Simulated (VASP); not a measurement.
# Te2Au with and without spin-orbit coupling, part 2 of 4

What does spin-orbit coupling change in Te2Au, and what does it cost? All runs use PBEsol. Left out of this account: 1 further run (fields: a reference on another mesh). The start is a cell from a database of measured crystal structures.

VASP 6.6.1, plane waves and PAW; the level of theory is named at each step.

Still holding for the runs below: This run has no spin polarisation. Its electron count is odd, so without a moment it is a metal by construction. The k-mesh is coarse for a metal.

So far. Step 2 (Band structure (PBEsol)): There is no gap at this level.

**3. Bands along the symmetry lines (PBEsol + SOC)**

This step: PBEsol, spin-orbit coupling; plane waves and PAW (Te, Au) (VASP 6.6.1).

Levels along the symmetry lines show where the bands peak and cross; KPOINTS_OPT computes them in the converged potential. Spin-orbit coupling needs spinors and the noncollinear program, where each band holds one electron.

Input file INCAR:

```
SYSTEM = Te2Au
PREC = Accurate
ENCUT = 400
EDIFF = 1E-06
NELM = 100
ISMEAR = -1
SIGMA = 0.05
LREAL = .FALSE.
ALGO = Normal
GGA = PS
LNONCOLLINEAR = .TRUE.
MAGMOM = 0 0 0 0 0 0 0 0 0
NBANDS = 34
GGA_COMPAT = .FALSE.
LASPH = .TRUE.
LSORBIT = .TRUE.
LMAXMIX = 4
LORBIT = 11
LWAVE = .FALSE.
LCHARG = .FALSE.
KPAR = 4
```

Input file POSCAR:

```
Te2Au
1.0
    3.5973500000     -2.2073000000      0.0000000000
    3.5973500000      2.2073000000      0.0000000000
   -0.0033627501      0.0000000000      5.0702988849
Te Au
2 1
Direct
    0.6893500000      0.6893500000      0.2883300000
    0.3106500000      0.3106500000      0.7116700000
    0.0000000000      0.0000000000      0.0000000000
```

Input file KPOINTS:

```
Automatic mesh
0
Gamma
7 7 5
0 0 0
```

Input file KPOINTS_OPT:

```
Line mode
16
Line-mode
Reciprocal
  0.00000000   0.00000000   0.00000000 GAMMA
  0.49995845   0.49995845  -0.91170737 Y

  0.49995845   0.49995845  -0.91170737 Y
  0.08612977   0.08612977  -1.32256054 F

  0.08612977   0.08612977  -1.32256054 F
  0.50000000   0.50000000  -0.50000000 L

  0.50000000   0.50000000  -0.50000000 L
  0.65596520   0.34403480  -0.50000000 I

  0.34403480  -0.34403480   0.50000000 I1
  0.00000000   0.00000000   0.50000000 Z

  0.00000000   0.00000000   0.50000000 Z
  0.91378714   0.91378714   0.49914581 H

  0.91378714   0.91378714   0.49914581 H
  0.91387023   0.91387023   0.32256054 F1

  0.08621286  -0.91378714  -0.49914581 H1
  0.50004155  -0.49995845  -0.08829263 Y1

  0.50004155  -0.49995845  -0.08829263 Y1
  0.50000000  -0.50000000   0.00000000 X

  0.50000000  -0.50000000   0.00000000 X
  0.00000000   0.00000000   0.00000000 GAMMA

  0.00000000   0.00000000   0.00000000 GAMMA
  0.50000000   0.00000000  -0.50000000 N

  0.50000000   0.00000000   0.00000000 M
  0.00000000   0.00000000   0.00000000 GAMMA
```

The projector-augmented-wave data sets are Te and Au (PBE family, release 64).

The run is started by

```
mpirun -np 4 vasp_ncl
```

The program printed:

```text
[banner, memory and clock lines left out]
running    4 mpi-ranks, on    1 nodes
 distrk:  each k-point on    1 cores,    4 groups
 distr:  one band on    1 cores,    1 groups

 POSCAR found type information on POSCAR TeAu
 POSCAR found :  2 types and       3 ions
 [... a notice as in an earlier step ...]

 LDA part: xc-table for (Slater+PW92), standard interpolation
 POSCAR, INCAR and KPOINTS ok, starting setup
 FFT: planning ... GRIDC
 FFT: planning ... GRID_SOFT
 FFT: planning ... GRID
 WAVECAR not read
 entering main loop
       N       E                     dE             d eps       ncg     rms          rms(c)
DAV:   1     0.999631192698E+02    0.99963E+02   -0.81348E+03  4920   0.934E+02
DAV:   2    -0.673454863758E+01   -0.10670E+03   -0.10064E+03  5844   0.194E+02
DAV:   3    -0.122661024211E+02   -0.55316E+01   -0.54261E+01  5866   0.424E+01
DAV:   4    -0.123549221351E+02   -0.88820E-01   -0.88698E-01  5858   0.602E+00
DAV:   5    -0.123567973242E+02   -0.18752E-02   -0.18749E-02  5876   0.861E-01    0.140E+01
DAV:   6    -0.117795795283E+02    0.57722E+00   -0.35216E+00  5094   0.208E+01    0.110E+01
DAV:   7    -0.117147195821E+02    0.64860E-01   -0.37369E-01  5080   0.651E+00    0.505E+00
DAV:   8    -0.117079620442E+02    0.67575E-02   -0.61550E-02  5204   0.190E+00    0.212E+00
DAV:   9    -0.117039208185E+02    0.40412E-02   -0.12644E-02  5422   0.115E+00    0.753E-01
DAV:  10    -0.117034168971E+02    0.50392E-03   -0.21613E-03  5528   0.420E-01    0.301E-01
DAV:  11    -0.117033678383E+02    0.49059E-04   -0.36657E-04  5308   0.115E-01    0.698E-02
DAV:  12    -0.117033623310E+02    0.55073E-05   -0.44044E-05  5620   0.573E-02    0.415E-02
DAV:  13    -0.117033615022E+02    0.82875E-06   -0.77742E-06  5560   0.223E-02
   1 F= -.11703362E+02 E0= -.11697413E+02  d E =-.118980E-01  mag=    -0.0000    -0.0000    -0.0000
 Start KPOINTS_OPT (optional k-point list driver)
k-point batch [1-72\192]
       N       E                     dE             ncg
DAV:   1     0.112875433386E+05   -0.20240E+05     4904
DAV:   2     0.359320240515E+04   -0.76943E+04     5784
DAV:   3     0.321336065008E+04   -0.37984E+03     5790
DAV:   4     0.320691379292E+04   -0.64469E+01     6058
DAV:   5     0.320680425941E+04   -0.10953E+00     5796
DAV:   6     0.320679998014E+04   -0.42793E-02     6152
DAV:   7     0.320679984828E+04   -0.13186E-03     5602
DAV:   8     0.320679984195E+04   -0.63338E-05     4208
DAV:   9     0.320679984157E+04   -0.38158E-06     3596
[...]
k-point batch [145-192\192]
       N       E                     dE             ncg
DAV:   1     0.207595860185E+05   -0.61208E+04     3272
DAV:   2     0.156007200029E+05   -0.51589E+04     3986
DAV:   3     0.153459218927E+05   -0.25480E+03     3892
DAV:   4     0.153418570035E+05   -0.40649E+01     3900
DAV:   5     0.153417820971E+05   -0.74906E-01     3780
DAV:   6     0.153417790776E+05   -0.30194E-02     3966
DAV:   7     0.153417790116E+05   -0.65995E-04     3736
DAV:   8     0.153417790086E+05   -0.30582E-05     2540
DAV:   9     0.153417790084E+05   -0.21243E-06     2164
```

It took 4.4 min on 4 MPI ranks of AMD EPYC 7R43, shared host; peak memory 1.9 GiB; 17 min of CPU time.

OUTCAR, selected parts (step 3):

```text
The static configuration has the point symmetry C_2h.

 Found     72 irreducible k-points:

   k-points           NKPTS =     72   k-points in BZ     NKDIM =     72   number of bands    NBANDS=     34

   NELECT =      23.0000    total number of electrons

 E-fermi :   7.1861

 k-point     1 :       0.0000    0.0000    0.0000
  band No.  band energies     occupation
    ...
     16       3.9015      1.00000
     17       5.9497      1.00000
     18       5.9497      1.00000
     19       6.1833      1.00000
     20       6.1833      1.00000
     21       7.2378      0.26227
     22       7.2378      0.26227
     23       7.2385      0.25980
     24       7.2385      0.25980
     25       8.1317      0.00000
    ...

 k-point     2 :       0.1429   -0.0000    0.0000
  band No.  band energies     occupation
    ...
     18       4.9260      1.00000
     19       5.5900      1.00000
     20       5.5900      1.00000
     21       6.3099      1.00000
     22       6.3099      1.00000
     23       7.9242      0.00000
     24       7.9242      0.00000
     25       8.6598      0.00000
     26       8.6598      0.00000
     27      10.3302      0.00000
    ...

  Total       -0.5097762     -2.2348758     -0.9414329      0.0000000      0.0000000     -0.4767585
  in kB      -10.1433760    -44.4688974    -18.7323528      0.0000000      0.0000000     -9.4863998
  external PRESSURE =     -24.4482087 kB  Pullay stress =       0.0000000 kB

 POSITION                                       TOTAL-FORCE (eV/Angst)
 -----------------------------------------------------------------------------------
      4.95870      0.00000      1.46192        -0.111358      0.000000      0.025651
      2.23264      0.00000      3.60838         0.111358      0.000000     -0.025651
      0.00000      0.00000      0.00000         0.000000     -0.000000      0.000000
 -----------------------------------------------------------------------------------
    total drift:                               -0.000000      0.000000     -0.000000

  FREE ENERGIE OF THE ION-ELECTRON SYSTEM (eV)
  ---------------------------------------------------
  free  energy   TOTEN  =       -11.7033615022 eV

  energy  without entropy=      -11.6914635261  energy(sigma->0) =      -11.69741251

 Spin-Orbit-Coupling matrix elements
 Ion:    1  E_soc:     -0.2266025
 Ion:    2  E_soc:     -0.2266025
 Ion:    3  E_soc:     -0.5764575

 total charge
# of ion       s       p       d       tot
------------------------------------------
    1        1.419   1.799   0.054   3.272
    2        1.419   1.799   0.054   3.272
    3        0.613   0.385   8.670   9.667
--------------------------------------------------
tot          3.451   3.982   8.777  16.210

 magnetization (x)
# of ion       s       p       d       tot
------------------------------------------
    1        0.000   0.000   0.000   0.000
    2        0.000   0.000   0.000   0.000
    3        0.000   0.000   0.000   0.000
--------------------------------------------------
tot          0.000   0.000   0.000   0.000

 magnetization (y)
# of ion       s       p       d       tot
------------------------------------------
    1       -0.000  -0.000  -0.000  -0.000
    2       -0.000  -0.000  -0.000  -0.000
    3        0.000   0.000   0.000   0.000
--------------------------------------------------
tot          0.000  -0.000   0.000  -0.000

 magnetization (z)
# of ion       s       p       d       tot
------------------------------------------
    1        0.000   0.000   0.000   0.000
    2        0.000   0.000   0.000   0.000
    3        0.000   0.000   0.000   0.000
--------------------------------------------------
tot          0.000   0.000   0.000   0.000

[... 7 parts as in an earlier step ...]

[... 5 further parts left out ...]
```

At this level the cell is under a tension of 2.4 GPa, so at these settings it is away from equilibrium.

This step gave:

| Property | Result |
| --- | --- |
| bands | 34 |
| free energy (TOTEN) | -11.70 eV |
| energy at zero smearing | -11.70 eV |
| Fermi energy | 7.186 eV |
| pressure | -2.445 GPa |

On-site spin-orbit energy by atom:

| atom | on-site spin-orbit energy (eV) |
| --- | --- |
| Te1 | -0.227 |
| Te2 | -0.227 |
| Au3 | -0.576 |

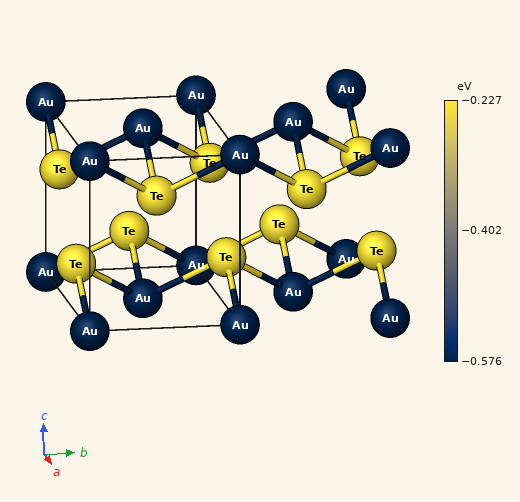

Atoms coloured by on-site spin-orbit energy. 1×2×1 conventional cells are drawn. Some periodic images of atoms are drawn too.

The electronic bands at the labelled points (eV, zero at the Fermi level; # counts the bands kept):

| point | #15 | #16 | #17 | #18 | #19 | #20 | #21 | #22 |
| --- | --- | --- | --- | --- | --- | --- | --- | --- |
| Γ | -1.00 | -1.00 | 0.05 | 0.05 | 0.05 | 0.05 | 0.95 | 0.95 |
| Y | -3.21 | -3.21 | -2.45 | -2.45 | 0.06 | 0.06 | 1.33 | 1.33 |
| F | -1.42 | -1.42 | -0.40 | -0.40 | 0.20 | 0.20 | 0.76 | 0.76 |
| L | -2.11 | -2.11 | -1.38 | -1.38 | -1.28 | -1.28 | -0.28 | -0.28 |
| I | -3.35 | -3.35 | -3.14 | -3.14 | 1.74 | 1.74 | 2.19 | 2.19 |
| jump to I1 | -3.35 | -3.35 | -3.14 | -3.14 | 1.74 | 1.74 | 2.19 | 2.19 |
| Z | -1.75 | -1.75 | -1.22 | -1.22 | 0.94 | 0.94 | 1.33 | 1.33 |
| H | -1.67 | -1.67 | -0.81 | -0.81 | 0.52 | 0.52 | 0.91 | 0.91 |
| F1 | -1.42 | -1.42 | -0.40 | -0.40 | 0.20 | 0.20 | 0.76 | 0.76 |
| jump to H1 | -1.67 | -1.67 | -0.81 | -0.81 | 0.52 | 0.52 | 0.91 | 0.91 |
| Y1 | -3.21 | -3.21 | -2.45 | -2.45 | 0.06 | 0.06 | 1.33 | 1.33 |
| X | -3.42 | -3.42 | -2.25 | -2.25 | -0.21 | -0.21 | 1.56 | 1.56 |
| Γ | -1.00 | -1.00 | 0.05 | 0.05 | 0.05 | 0.05 | 0.95 | 0.95 |
| N | -1.93 | -1.93 | -0.83 | -0.83 | -0.01 | -0.01 | 0.75 | 0.75 |
| jump to M | -3.02 | -3.02 | -2.39 | -2.39 | -1.18 | -1.18 | 1.73 | 1.73 |
| Γ | -1.00 | -1.00 | 0.05 | 0.05 | 0.05 | 0.05 | 0.95 | 0.95 |

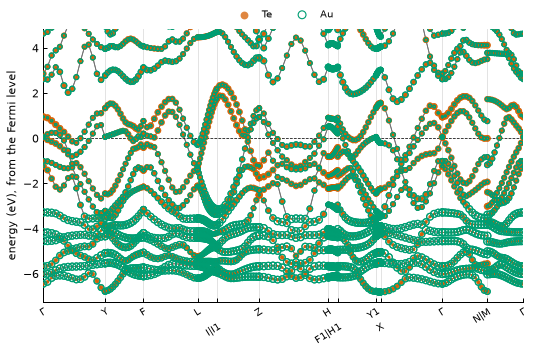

Electronic bands along the path; dots are coloured as in the legend, and their area grows with the weight.

Force by atom:

| atom | x (eV/Å) | y (eV/Å) | z (eV/Å) | size |
| --- | --- | --- | --- | --- |
| Te1 | -0.111 | 0.000 | 0.026 | 0.114 |
| Te2 | 0.111 | 0.000 | -0.026 | 0.114 |
| Au3 | 0.000 | 0.000 | 0.000 | 0.000 |

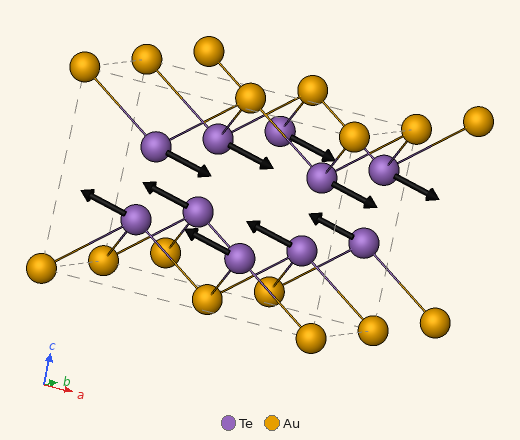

Force as arrows, the longest 0.114 eV/Å. 1×2×1 conventional cells are drawn. Some periodic images of atoms are drawn too.

There is no gap at this level. Without the coupling there was no gap either. The run took 2.8 times the core time, with 34 spinor bands against 24.

**4. Total and projected DOS (PBEsol)**

This step: PBEsol; plane waves and PAW (Te, Au) (VASP 6.6.1).

Here the states are counted by energy and projected on the atoms.

Input file INCAR:

```
SYSTEM = Te2Au
PREC = Accurate
ENCUT = 400
EDIFF = 1E-06
NELM = 100
ISMEAR = -5
SIGMA = 0.05
LREAL = .FALSE.
ALGO = Normal
GGA = PS
NBANDS = 24
LASPH = .TRUE.
LORBIT = 11
LWAVE = .FALSE.
LCHARG = .FALSE.
KPAR = 4
NEDOS = 2001
```

POSCAR is that of step 3.

KPOINTS is that of step 3.

The run is started by

```
mpirun -np 4 vasp_std
```

The program printed:

```text
[... set-up lines as in an earlier step ...]
 entering main loop
       N       E                     dE             d eps       ncg     rms          rms(c)
DAV:   1     0.871827986658E+02    0.87183E+02   -0.78449E+03  3568   0.637E+02
DAV:   2    -0.811640748764E+01   -0.95299E+02   -0.90990E+02  4240   0.149E+02
DAV:   3    -0.117803874191E+02   -0.36640E+01   -0.36418E+01  4392   0.277E+01
DAV:   4    -0.118259724261E+02   -0.45585E-01   -0.45560E-01  4040   0.351E+00
DAV:   5    -0.118270083590E+02   -0.10359E-02   -0.10355E-02  4456   0.491E-01    0.129E+01
DAV:   6    -0.112776519499E+02    0.54936E+00   -0.29639E+00  3792   0.136E+01    0.942E+00
DAV:   7    -0.112094404519E+02    0.68211E-01   -0.23970E-01  3632   0.412E+00    0.444E+00
DAV:   8    -0.112009912356E+02    0.84492E-02   -0.29608E-02  4304   0.790E-01    0.914E-01
DAV:   9    -0.111993778147E+02    0.16134E-02   -0.37472E-03  4000   0.496E-01    0.425E-01
DAV:  10    -0.111992628789E+02    0.11494E-03   -0.45042E-04  4184   0.103E-01    0.109E-01
DAV:  11    -0.111992086228E+02    0.54256E-04   -0.10144E-04  4072   0.768E-02    0.327E-02
DAV:  12    -0.111992067123E+02    0.19105E-05   -0.17008E-05  4248   0.227E-02    0.328E-02
DAV:  13    -0.111992066105E+02    0.10181E-06   -0.50506E-07  2624   0.410E-03
   1 F= -.11199207E+02 E0= -.11199207E+02  d E =0.000000E+00
 -----------------------------------------------------------------------------
|                                                                             |
|           W    W    AA    RRRRR   N    N  II  N    N   GGGG   !!!           |
|           W    W   A  A   R    R  NN   N  II  NN   N  G    G  !!!           |
|           W    W  A    A  R    R  N N  N  II  N N  N  G       !!!           |
|           W WW W  AAAAAA  RRRRR   N  N N  II  N  N N  G  GGG   !            |
|           WW  WW  A    A  R   R   N   NN  II  N   NN  G    G                |
|           W    W  A    A  R    R  N    N  II  N    N   GGGG   !!!           |
|                                                                             |
|     Tetrahedron method does not include variations of the Fermi             |
|     occupations, so forces and stress will be inaccurate. We suggest        |
|     using a different smearing scheme ISMEAR = 1 or 2 for metals in         |
|     relaxations.                                                            |
|                                                                             |
 -----------------------------------------------------------------------------
```

The job ended after 47 s (4 MPI ranks; peak memory 0.78 GiB).

OUTCAR, selected parts (step 4):

```text
The static configuration has the point symmetry C_2h.

 Found     72 irreducible k-points:

   NELECT =      23.0000    total number of electrons

 E-fermi :   7.2292

 k-point     1 :       0.0000    0.0000    0.0000
  band No.  band energies     occupation
    ...
      7       2.7894      2.00000
      8       3.6765      2.00000
      9       6.1489      2.00000
     10       6.1889      2.00000
     11       7.1679      2.00000
     12       7.2072      0.09371
     13       7.9980      0.00000
     14       9.8000      0.00000
     15      10.1074      0.00000
     16      11.8747      0.00000
    ...

 k-point     2 :       0.1429   -0.0000    0.0000
  band No.  band energies     occupation
    ...
      7       2.7746      2.00000
      8       3.5657      2.00000
      9       4.9438      2.00000
     10       5.6673      2.00000
     11       6.2220      2.00000
     12       7.9435     -0.01357
     13       8.5912      0.00000
     14      10.3789      0.00000
     15      10.7306      0.00000
     16      11.9322      0.00000
    ...

  Total       -0.4216982     -2.3068595     -1.1052443      0.0000000      0.0000000     -0.5861201
  in kB       -8.3908269    -45.9012077    -21.9918247      0.0000000      0.0000000    -11.6624441
  external PRESSURE =     -25.4279531 kB  Pullay stress =       0.0000000 kB

 POSITION                                       TOTAL-FORCE (eV/Angst)
 -----------------------------------------------------------------------------------
      4.95870      0.00000      1.46192        -0.117747      0.000000      0.049972
      2.23264      0.00000      3.60838         0.117747      0.000000     -0.049972
      0.00000      0.00000      0.00000         0.000000      0.000000      0.000000
 -----------------------------------------------------------------------------------
    total drift:                                0.000000      0.000000      0.000000

  FREE ENERGIE OF THE ION-ELECTRON SYSTEM (eV)
  ---------------------------------------------------
  free  energy   TOTEN  =       -11.1992066105 eV

  energy  without entropy=      -11.1992066105  energy(sigma->0) =      -11.19920661

 total charge
# of ion       s       p       d       tot
------------------------------------------
    1        1.420   1.797   0.054   3.270
    2        1.420   1.797   0.054   3.270
    3        0.612   0.373   8.681   9.665
--------------------------------------------------
tot          3.451   3.967   8.788  16.205

[... 8 parts as in an earlier step ...]

[... 5 further parts left out ...]
```

With tetrahedra the forces and stress of a metal are not exact derivatives of the energy.

Numbers from this step:

| Quantity | Value |
| --- | --- |
| bands | 24 |
| free energy (TOTEN) | -11.20 eV |
| Fermi energy | 7.229 eV |
| pressure | -2.543 GPa |
| DOS at the Fermi level | 1.579 states/eV/cell |

The density of states has structure finer than the step of the table below, so its rows give means over 1 eV, whole bins alone (the curve runs from -12.0 to 6.53 eV). Peaks (eV: height): total -5.6: 6.51, -5.2: 6.46, -4.5: 8.55, -4.2: 6.14; Au d -5.6: 3.38, -5.2: 3.73, -4.5: 6.74; Te p -6.0: 0.848, -5.6: 1.02, -2.0: 0.905, 0.7: 1.01; Au s -11.4: 0.0568, -6.1: 0.333, -4.1: 0.314, 3.1: 0.413; Au p -2.3: 0.122, 3.1: 0.0689, 4.3: 0.170, 6.3: 0.270.

States under -12.0 eV and over 6.5 eV are left out. The density of states by energy, zero at the Fermi level; means over each step; values in states/eV/cell:

| energy (eV) | total | Au d | Te p | Au s | Au p | Te s | Te d |
| --- | --- | --- | --- | --- | --- | --- | --- |
| -11 | 1.86 | 0.0616 | 0.0179 | 0.0257 | 0.0201 | 1.21 | 0.00116 |
| -10 | 0.0637 | 0.00166 | 6.1e-4 | 4.9e-4 | 8.5e-4 | 0.0440 | 0 |
| -9 | 0 | 0 | 0 | 0 | 0 | 0 | 0 |
| -8 | 0 | 0 | 0 | 0 | 0 | 0 | 0 |
| -7 | 0.0573 | 0.0108 | 0.0125 | 0.00773 | 2.0e-4 | 7.3e-4 | 1.9e-4 |
| -6 | 3.34 | 1.35 | 0.612 | 0.173 | 0.0203 | 0.0370 | 0.0122 |
| -5 | 5.00 | 3.25 | 0.466 | 0.0846 | 0.0239 | 0.0670 | 0.0219 |
| -4 | 4.08 | 2.77 | 0.281 | 0.165 | 0.0241 | 0.0657 | 0.0147 |
| -3 | 2.17 | 0.544 | 0.624 | 0.0349 | 0.0908 | 0.0338 | 0.0132 |
| -2 | 2.30 | 0.341 | 0.822 | 0.0304 | 0.104 | 0.0523 | 0.0183 |
| -1 | 1.30 | 0.186 | 0.479 | 0.0312 | 0.0452 | 0.0412 | 0.0140 |
| 0 | 1.56 | 0.215 | 0.621 | 0.0219 | 0.0495 | 0.0395 | 0.0215 |
| 1 | 1.92 | 0.248 | 0.876 | 0.0242 | 0.0364 | 0.0343 | 0.0227 |
| 2 | 0.305 | 0.0283 | 0.125 | 0.0257 | 0.00417 | 0.00409 | 0.00829 |
| 3 | 1.54 | 0.0580 | 0.350 | 0.299 | 0.0434 | 0.0451 | 0.0849 |
| 4 | 1.39 | 0.0509 | 0.221 | 0.106 | 0.0781 | 0.0325 | 0.118 |
| 5 | 1.35 | 0.0441 | 0.136 | 0.0192 | 0.103 | 0.0240 | 0.159 |
| 6 | 1.97 | 0.0576 | 0.159 | 0.0142 | 0.188 | 0.0492 | 0.267 |

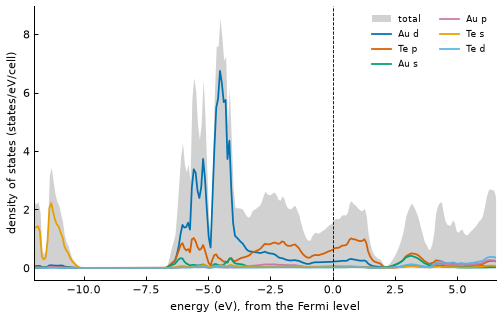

Density of states, plotted against energy.

Force by atom:

| atom | x (eV/Å) | y (eV/Å) | z (eV/Å) | size |
| --- | --- | --- | --- | --- |
| Te1 | -0.118 | 0.000 | 0.050 | 0.128 |
| Te2 | 0.118 | 0.000 | -0.050 | 0.128 |
| Au3 | 0.000 | 0.000 | 0.000 | 0.000 |

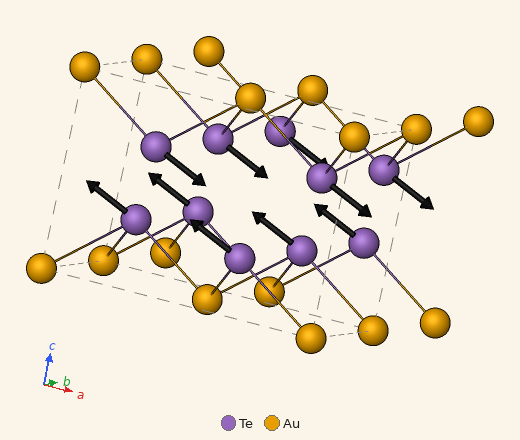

Force as arrows, the longest 0.128 eV/Å. 1×2×1 conventional cells are drawn. Some periodic images of atoms are drawn too.

Of the states within 0.3 eV of the Fermi level, the largest shares in the PAW spheres are Te p 40 % and Au d 13 %. The rest lies in smaller channels or between the spheres.

(Continued in part 3 of 4.)

[Lines on the potential files, build, host, timing and source positions are cut from VASP's logs without a mark.]

[Logs are printed without paths, hosts, clocks, repeated set-up lines and the standing remarks that a program may print on its own settings, such as how far it seeks lower states.]

[Hosts, paths, dates, database ids (printed as entryN), source tags and the programs' standing remarks are cut or masked in the printed files.]

[A measured line is paired with the nearest computed mode of its activity, which favours agreement.]

[In band tables of VASP the shares of atoms and orbitals are scaled to a sum of 1 inside the atoms' spheres.]
